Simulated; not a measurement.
# Molecular dynamics of CH₅ClGeO (part 1 of 3)

System: CH₅ClGeO, SMILES O[CH](Cl)[GeH3].
Method: RKS BLYP/def2-SVP.

The geometry comes from this level: PBE0-D4/def2-TZVP. Figures and captions count atoms from 1; the log counts them from 0 in places.

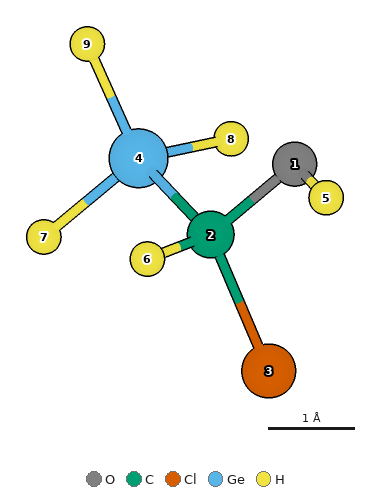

The structure as given in the input (ball-and-stick view, seen at a tilt; atoms are numbered from 1 in the order of the input). Sticks mark near contacts. Bond lengths as drawn: C–Cl 1.82 Å, C–Ge 1.98 Å, C–H 1.09 Å, C–O 1.38 Å, Ge–H 1.53 to 1.54 Å and H–O 0.96 Å.

## Summary

| quantity | value |
| --- | --- |
| outcome | finished |
| mean temperature over the second half | 451 K |
| trajectory | 50 steps, 25 fs |
| ensemble | nve |
| temperature in the input | 700 K |
| time step | 0.5 fs |
| potential energy (last step) | −72192.1057 eV |
| SCF solution under orbital rotations (last step) | stable |
| largest force (length of the vector) (last step) | 3.484 eV/Å |
| dipole moment (last step) | 2.04 D |
| hardware | 4 threads of Arm Neoverse V2, 23 GiB of memory available, shared host |
| wall time | 48 s (CPU time 3 min) |
| peak memory | 0.15 GiB |

## Remarks

So short a trajectory is not equilibrated.

## Input file
```yaml
crystal:
  periodic: [false, false, false]
  atoms:
    - {symbol: O, position_ang: [-0.118297, 1.221983, -1.117364]}
    - {symbol: C, position_ang: [0.453287, 0.584809, -0.038225]}
    - {symbol: Cl, position_ang: [2.146088, 0.027465, -0.405135]}
    - {symbol: Ge, position_ang: [-0.637312, -1.004018, 0.419987]}
    - {symbol: H, position_ang: [0.363458, 2.035676, -1.303693]}
    - {symbol: H, position_ang: [0.584884, 1.246897, 0.821493]}
    - {symbol: H, position_ang: [0.000529, -1.680779, 1.639619]}
    - {symbol: H, position_ang: [-0.641828, -1.941153, -0.790915]}
    - {symbol: H, position_ang: [-2.062309, -0.537381, 0.757033]}
basis:
  gaussian: {orbitals: def2-SVP}
hamiltonian: {xc: {name: BLYP}}
md: {timestep: 0.5 fs, n_steps: 50, ensemble: nve, temperature: 700, initial_velocities: maxwell_boltzmann, seed: 775}
```

Launch command:
```bash
dft run in.yaml --threads 4 --pin off --events-out ev --progress --plain --max-ram 10444MiB
```

## The program's output
```
Functional definition: BLYP
  name "BLYP"
  cite "Becke, Phys. Rev. A 38, 3098 (1988) doi:10.1103/PhysRevA.38.3098"
  cite "Lee, Yang & Parr, Phys. Rev. B 37, 785 (1988) doi:10.1103/PhysRevB.37.785"
  parameter beta = 0.0042
  parameter a = 0.04918
  parameter b = 0.132
  parameter c = 0.2533
  parameter d = 0.349
  exchange = b88_x(beta = beta)
  correlation = lyp_c(a = a, b = b, c = c, d = d)
1137 factors; their error is unknown
mean field evaluation 1: about -72186.6528 eV, gradient 5.6e1 eV
mean field evaluation 2: about -72170.0623 eV, gradient 1.1e2 eV
mean field evaluation 4: about -72192.4749 eV, gradient 6.5e0 eV
mean field evaluation 8: about -72192.5474 eV, gradient 1.1e-1 eV
mean field evaluation 16: about -72192.4844 eV, gradient 6.8e-5 eV
mean field -72192.48437705 eV, -2653.0248670331 hartree, gradient 6.8e-5 eV, S^2 0.000000; 0 other end points of the search recorded, 0 dependent functions left out
the calculation of the forces begins
reference -72192.48471678 eV, -2653.0248795178 hartree; 34, 34 occupied and 69, 69 virtual orbitals, 1137 factors
md step     0: t =     0.00 fs  T =   700.0 K  F+E_penalty+E_count = -72192.48437705 eV  E_kin = 0.633374 eV  conserved = -72191.85100305 eV  (26 SCF iters)
these checks for a lower state are left out or cut short: starts, cluster_reference, orbital_swaps, neighbouring_geometries, increment
1137 factors; their error is unknown
mean field -72192.43378173 eV, -2653.0230076894 hartree, gradient 1.0e-5 eV, S^2 0.000000; 0 other end points of the search recorded, 0 dependent functions left out
the calculation of the forces begins
reference -72192.43411866 eV, -2653.0230200715 hartree; 34, 34 occupied and 69, 69 virtual orbitals, 1137 factors
md step     1: t =     0.50 fs  T =   645.0 K  F+E_penalty+E_count = -72192.43378173 eV  E_kin = 0.583596 eV  conserved = -72191.85018556 eV  (29 SCF iters)
[... from here on the SCF iterations and repeated set-up lines of each step are left out, up to the last step ...]
md step     2: t =     1.00 fs  T =   551.2 K  F+E_penalty+E_count = -72192.34609534 eV  E_kin = 0.498756 eV  conserved = -72191.84733968 eV  (29 SCF iters)
md step     3: t =     1.50 fs  T =   467.0 K  F+E_penalty+E_count = -72192.26687959 eV  E_kin = 0.422522 eV  conserved = -72191.84435710 eV  (29 SCF iters)
md step     4: t =     2.00 fs  T =   438.7 K  F+E_penalty+E_count = -72192.24098817 eV  E_kin = 0.396901 eV  conserved = -72191.84408754 eV  (29 SCF iters)
md step     5: t =     2.50 fs  T =   470.8 K  F+E_penalty+E_count = -72192.27264890 eV  E_kin = 0.425995 eV  conserved = -72191.84665351 eV  (30 SCF iters)
md step     6: t =     3.00 fs  T =   524.3 K  F+E_penalty+E_count = -72192.32370651 eV  E_kin = 0.474380 eV  conserved = -72191.84932642 eV  (29 SCF iters)
md step     7: t =     3.50 fs  T =   554.2 K  F+E_penalty+E_count = -72192.35166076 eV  E_kin = 0.501495 eV  conserved = -72191.85016539 eV  (29 SCF iters)
md step     8: t =     4.00 fs  T =   541.5 K  F+E_penalty+E_count = -72192.33939306 eV  E_kin = 0.490005 eV  conserved = -72191.84938820 eV  (29 SCF iters)
md step     9: t =     4.50 fs  T =   493.7 K  F+E_penalty+E_count = -72192.29476890 eV  E_kin = 0.446736 eV  conserved = -72191.84803307 eV  (29 SCF iters)
md step    10: t =     5.00 fs  T =   430.5 K  F+E_penalty+E_count = -72192.23631526 eV  E_kin = 0.389486 eV  conserved = -72191.84682881 eV  (29 SCF iters)
md step    11: t =     5.50 fs  T =   371.1 K  F+E_penalty+E_count = -72192.18180654 eV  E_kin = 0.335773 eV  conserved = -72191.84603367 eV  (30 SCF iters)
md step    12: t =     6.00 fs  T =   329.2 K  F+E_penalty+E_count = -72192.14351559 eV  E_kin = 0.297868 eV  conserved = -72191.84564787 eV  (30 SCF iters)
md step    13: t =     6.50 fs  T =   311.7 K  F+E_penalty+E_count = -72192.12759554 eV  E_kin = 0.281994 eV  conserved = -72191.84560189 eV  (30 SCF iters)
md step    14: t =     7.00 fs  T =   319.4 K  F+E_penalty+E_count = -72192.13482740 eV  E_kin = 0.288978 eV  conserved = -72191.84584978 eV  (30 SCF iters)
md step    15: t =     7.50 fs  T =   348.0 K  F+E_penalty+E_count = -72192.16126322 eV  E_kin = 0.314872 eV  conserved = -72191.84639116 eV  (30 SCF iters)
md step    16: t =     8.00 fs  T =   388.0 K  F+E_penalty+E_count = -72192.19836167 eV  E_kin = 0.351113 eV  conserved = -72191.84724830 eV  (28 SCF iters)
md step    17: t =     8.50 fs  T =   425.1 K  F+E_penalty+E_count = -72192.23299269 eV  E_kin = 0.384611 eV  conserved = -72191.84838120 eV  (28 SCF iters)
md step    18: t =     9.00 fs  T =   441.1 K  F+E_penalty+E_count = -72192.24866103 eV  E_kin = 0.399149 eV  conserved = -72191.84951236 eV  (29 SCF iters)
md step    19: t =     9.50 fs  T =   420.6 K  F+E_penalty+E_count = -72192.23048251 eV  E_kin = 0.380542 eV  conserved = -72191.84994079 eV  (30 SCF iters)
md step    20: t =    10.00 fs  T =   361.8 K  F+E_penalty+E_count = -72192.17605359 eV  E_kin = 0.327319 eV  conserved = -72191.84873465 eV  (30 SCF iters)
md step    21: t =    10.50 fs  T =   289.7 K  F+E_penalty+E_count = -72192.10799488 eV  E_kin = 0.262124 eV  conserved = -72191.84587098 eV  (31 SCF iters)
md step    22: t =    11.00 fs  T =   252.1 K  F+E_penalty+E_count = -72192.07149999 eV  E_kin = 0.228080 eV  conserved = -72191.84342032 eV  (29 SCF iters)
md step    23: t =    11.50 fs  T =   286.3 K  F+E_penalty+E_count = -72192.10297657 eV  E_kin = 0.259009 eV  conserved = -72191.84396718 eV  (29 SCF iters)
md step    24: t =    12.00 fs  T =   383.5 K  F+E_penalty+E_count = -72192.19414702 eV  E_kin = 0.347016 eV  conserved = -72191.84713056 eV  (29 SCF iters)
md step    25: t =    12.50 fs  T =   494.4 K  F+E_penalty+E_count = -72192.29739243 eV  E_kin = 0.447360 eV  conserved = -72191.85003254 eV  (28 SCF iters)
md step    26: t =    13.00 fs  T =   569.6 K  F+E_penalty+E_count = -72192.36626467 eV  E_kin = 0.515364 eV  conserved = -72191.85090037 eV  (30 SCF iters)
md step    27: t =    13.50 fs  T =   589.1 K  F+E_penalty+E_count = -72192.38309272 eV  E_kin = 0.533016 eV  conserved = -72191.85007704 eV  (30 SCF iters)
md step    28: t =    14.00 fs  T =   561.5 K  F+E_penalty+E_count = -72192.35663255 eV  E_kin = 0.508012 eV  conserved = -72191.84862073 eV  (30 SCF iters)
md step    29: t =    14.50 fs  T =   508.4 K  F+E_penalty+E_count = -72192.30726169 eV  E_kin = 0.460002 eV  conserved = -72191.84725921 eV  (30 SCF iters)
md step    30: t =    15.00 fs  T =   452.2 K  F+E_penalty+E_count = -72192.25547508 eV  E_kin = 0.409205 eV  conserved = -72191.84627037 eV  (29 SCF iters)
md step    31: t =    15.50 fs  T =   410.2 K  F+E_penalty+E_count = -72192.21680058 eV  E_kin = 0.371112 eV  conserved = -72191.84568848 eV  (29 SCF iters)
md step    32: t =    16.00 fs  T =   392.5 K  F+E_penalty+E_count = -72192.20064114 eV  E_kin = 0.355161 eV  conserved = -72191.84548028 eV  (29 SCF iters)
md step    33: t =    16.50 fs  T =   403.2 K  F+E_penalty+E_count = -72192.21042613 eV  E_kin = 0.364789 eV  conserved = -72191.84563724 eV  (30 SCF iters)
md step    34: t =    17.00 fs  T =   439.3 K  F+E_penalty+E_count = -72192.24364153 eV  E_kin = 0.397443 eV  conserved = -72191.84619821 eV  (30 SCF iters)
md step    35: t =    17.50 fs  T =   490.9 K  F+E_penalty+E_count = -72192.29137011 eV  E_kin = 0.444155 eV  conserved = -72191.84721493 eV  (30 SCF iters)
md step    36: t =    18.00 fs  T =   540.7 K  F+E_penalty+E_count = -72192.33791714 eV  E_kin = 0.489281 eV  conserved = -72191.84863578 eV  (27 SCF iters)
md step    37: t =    18.50 fs  T =   566.1 K  F+E_penalty+E_count = -72192.36232703 eV  E_kin = 0.512232 eV  conserved = -72191.85009495 eV  (29 SCF iters)
md step    38: t =    19.00 fs  T =   546.1 K  F+E_penalty+E_count = -72192.34483424 eV  E_kin = 0.494115 eV  conserved = -72191.85071891 eV  (29 SCF iters)
md step    39: t =    19.50 fs  T =   476.2 K  F+E_penalty+E_count = -72192.28028706 eV  E_kin = 0.430845 eV  conserved = -72191.84944168 eV  (31 SCF iters)
md step    40: t =    20.00 fs  T =   382.6 K  F+E_penalty+E_count = -72192.19248496 eV  E_kin = 0.346145 eV  conserved = -72191.84634020 eV  (31 SCF iters)
md step    41: t =    20.50 fs  T =   316.5 K  F+E_penalty+E_count = -72192.13011026 eV  E_kin = 0.286345 eV  conserved = -72191.84376545 eV  (29 SCF iters)
md step    42: t =    21.00 fs  T =   317.5 K  F+E_penalty+E_count = -72192.13157827 eV  E_kin = 0.287283 eV  conserved = -72191.84429559 eV  (30 SCF iters)
md step    43: t =    21.50 fs  T =   377.9 K  F+E_penalty+E_count = -72192.18922658 eV  E_kin = 0.341974 eV  conserved = -72191.84725255 eV  (30 SCF iters)
md step    44: t =    22.00 fs  T =   451.7 K  F+E_penalty+E_count = -72192.25844699 eV  E_kin = 0.408679 eV  conserved = -72191.84976847 eV  (31 SCF iters)
md step    45: t =    22.50 fs  T =   494.9 K  F+E_penalty+E_count = -72192.29817778 eV  E_kin = 0.447802 eV  conserved = -72191.85037574 eV  (31 SCF iters)
md step    46: t =    23.00 fs  T =   491.7 K  F+E_penalty+E_count = -72192.29446597 eV  E_kin = 0.444906 eV  conserved = -72191.84955974 eV  (31 SCF iters)
md step    47: t =    23.50 fs  T =   450.6 K  F+E_penalty+E_count = -72192.25595570 eV  E_kin = 0.407683 eV  conserved = -72191.84827310 eV  (31 SCF iters)
md step    48: t =    24.00 fs  T =   390.5 K  F+E_penalty+E_count = -72192.20039050 eV  E_kin = 0.353310 eV  conserved = -72191.84708011 eV  (31 SCF iters)
md step    49: t =    24.50 fs  T =   330.8 K  F+E_penalty+E_count = -72192.14548597 eV  E_kin = 0.299319 eV  conserved = -72191.84616735 eV  (30 SCF iters)
these checks for a lower state are left out or cut short: starts, cluster_reference, orbital_swaps, neighbouring_geometries, increment
1137 factors; their error is unknown
mean field -72192.10531635 eV, -2653.0109368094 hartree, gradient 1.3e-5 eV, S^2 0.000000; 0 other end points of the search recorded, 0 dependent functions left out
the calculation of the forces begins
reference -72192.10566203 eV, -2653.0109495127 hartree; 34, 34 occupied and 69, 69 virtual orbitals, 1137 factors
1137 factors; their error is unknown
mean field evaluation 416: about -72192.1681 eV, gradient 3.8e-2 eV
mean field -72192.10531635 eV, -2653.0109368094 hartree, gradient 1.3e-5 eV, S^2 0.000000; 1 other end points of the search recorded, 0 dependent functions left out
the calculation of the forces begins
reference -72192.10566203 eV, -2653.0109495127 hartree; 34, 34 occupied and 69, 69 virtual orbitals, 1137 factors
md step    50: t =    25.00 fs  T =   287.1 K  F+E_penalty+E_count = -72192.10531635 eV  E_kin = 0.259754 eV  conserved = -72191.84556197 eV  (28 SCF iters)
```

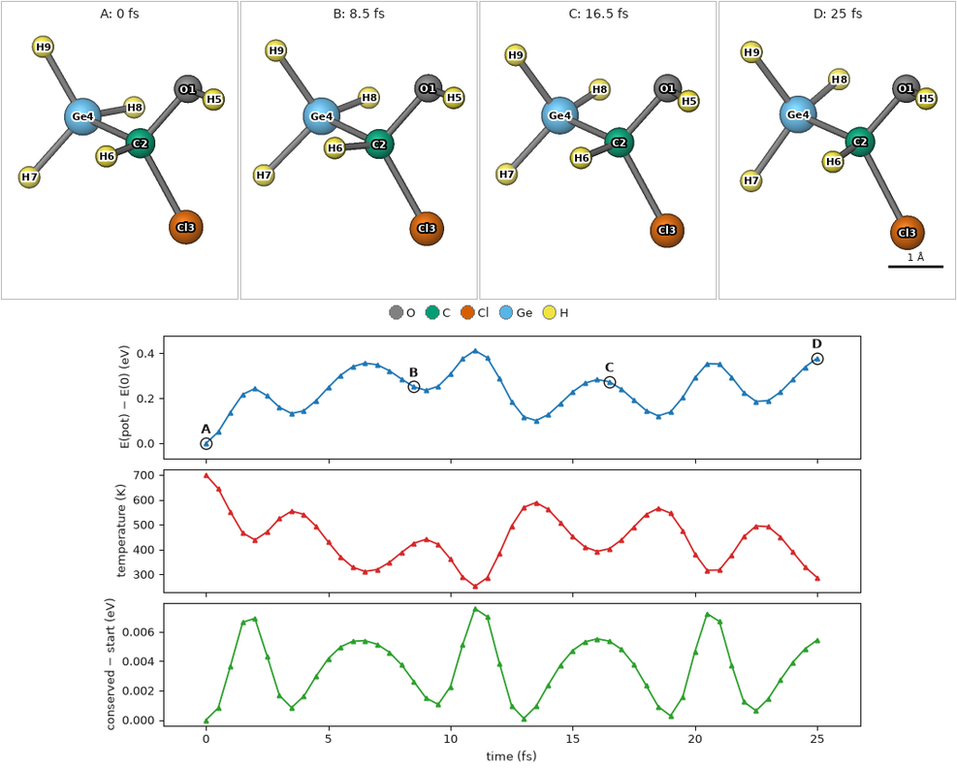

Frames of the molecular dynamics (ball-and-stick, seen at a tilt) above the curves, on which the letters mark them. The trajectory kept here has 51 frames over 25 fs. The temperature starts at 700 K, ranges from 252 to 700 K and averages 451 K over the second half. The potential energy ends 0.379 eV above its first value. The conserved quantity stays within 0.0076 eV. After an unweighted best fit of the last frame on the first, the root-mean-square displacement is 0.19 Å, and H8 has moved furthest (0.34 Å).

```
Total energy: -72192.10566203 eV, -2653.0109495127 hartree
Atom 0 at    -0.120941     1.214089    -1.132170 Å, force     0.768614     3.232338    -1.046910 eV/Å
Atom 1 at     0.437562     0.556362    -0.093088 Å, force     1.180704     0.419758     0.822017 eV/Å
Atom 2 at     2.279910     0.088527    -0.421687 Å, force     0.155997    -0.505828    -0.325718 eV/Å
Atom 3 at    -0.695323    -1.030580     0.437660 Å, force    -0.418286     0.025329     0.130702 eV/Å
Atom 4 at     0.340761     2.192964    -1.180537 Å, force    -1.422978    -2.944105    -0.051540 eV/Å
Atom 5 at     0.741629     1.272097     0.708727 Å, force    -0.805950    -0.558269     0.406754 eV/Å
Atom 6 at     0.068058    -1.865393     1.540098 Å, force    -0.273297     0.225887    -0.343299 eV/Å
Atom 7 at    -1.220344    -1.944565    -0.763528 Å, force     0.488007     0.445348     0.412003 eV/Å
Atom 8 at    -1.982482    -0.301160     1.016214 Å, force     0.327190    -0.340459    -0.004008 eV/Å
Dipole moment:    -0.234225     0.324179     0.143987 e Å
```

## Trajectory as extended XYZ (Å, eV, eV/Å), 51 frames, from step=0 to step=50
```
9
Properties=species:S:1:pos:R:3:forces:R:3 step=0 time_fs=0.0 energy=-72192.48438 temperature=700.0
O    -0.1183    1.2220   -1.1174   -0.8192  -0.3837  -0.3787
C     0.4533    0.5848   -0.0382   -0.3075   0.0916   0.0098
Cl    2.1461    0.0275   -0.4051    1.0135  -0.3453  -0.1511
Ge   -0.6373   -1.0040    0.4200   -0.0934  -0.0690   0.0403
H     0.3635    2.0357   -1.3037    0.3856   0.6636  -0.1357
H     0.5849    1.2469    0.8215    0.0455   0.3258   0.5312
H     0.0005   -1.6808    1.6396    0.0913  -0.1528   0.2251
H    -0.6418   -1.9412   -0.7909   -0.0225  -0.1828  -0.2070
H    -2.0623   -0.5374    0.7570   -0.2934   0.0526   0.0661
9
Properties=species:S:1:pos:R:3:forces:R:3 step=1 time_fs=0.5 energy=-72192.43378 temperature=645.0
O    -0.1171    1.2241   -1.1189   -1.5909  -1.8548   0.0269
C     0.4547    0.5818   -0.0389   -0.3702   0.2320   0.1657
Cl    2.1482    0.0287   -0.4057    0.9528  -0.2863  -0.1076
Ge   -0.6381   -1.0044    0.4202   -0.0773   0.0615   0.0920
H     0.3461    2.0146   -1.3008    1.2203   2.0808  -0.4402
H     0.5603    1.2392    0.8393    0.1163   0.1995   0.2655
H    -0.0092   -1.6823    1.6361    0.1537  -0.1950   0.3056
H    -0.6525   -1.9357   -0.7796   -0.0334  -0.3169  -0.3787
H    -2.0520   -0.5272    0.7678   -0.3714   0.0791   0.0708
9
Properties=species:S:1:pos:R:3:forces:R:3 step=2 time_fs=1.0 energy=-72192.34610 temperature=551.2
O    -0.1162    1.2259   -1.1205   -2.3139  -3.2679   0.4231
C     0.4560    0.5789   -0.0396   -0.4361   0.3948   0.3434
Cl    2.1503    0.0300   -0.4063    0.8931  -0.2302  -0.0646
Ge   -0.6389   -1.0048    0.4204   -0.0698   0.1827   0.1480
H     0.3317    1.9985   -1.2990    2.0041   3.4343  -0.7312
H     0.5360    1.2320    0.8577    0.1924   0.0602  -0.0253
H    -0.0185   -1.6844    1.6332    0.2096  -0.2312   0.3746
H    -0.6633   -1.9311   -0.7693   -0.0470  -0.4439  -0.5404
H    -2.0426   -0.5169    0.7788   -0.4324   0.1013   0.0725
9
Properties=species:S:1:pos:R:3:forces:R:3 step=3 time_fs=1.5 energy=-72192.26688 temperature=467.0
O    -0.1157    1.2272   -1.1220   -2.7510  -4.1964   0.7043
C     0.4572    0.5761   -0.0402   -0.5054   0.5615   0.5219
Cl    2.1525    0.0312   -0.4069    0.8361  -0.1782  -0.0223
Ge   -0.6397   -1.0052    0.4206   -0.0721   0.2868   0.2042
H     0.3221    1.9907   -1.2989    2.4954   4.2994  -0.9088
H     0.5122    1.2250    0.8760    0.2763  -0.0747  -0.3151
H    -0.0273   -1.6869    1.6313    0.2569  -0.2593   0.4279
H    -0.6742   -1.9275   -0.7602   -0.0629  -0.5562  -0.6821
H    -2.0342   -0.5063    0.7899   -0.4734   0.1172   0.0702
```
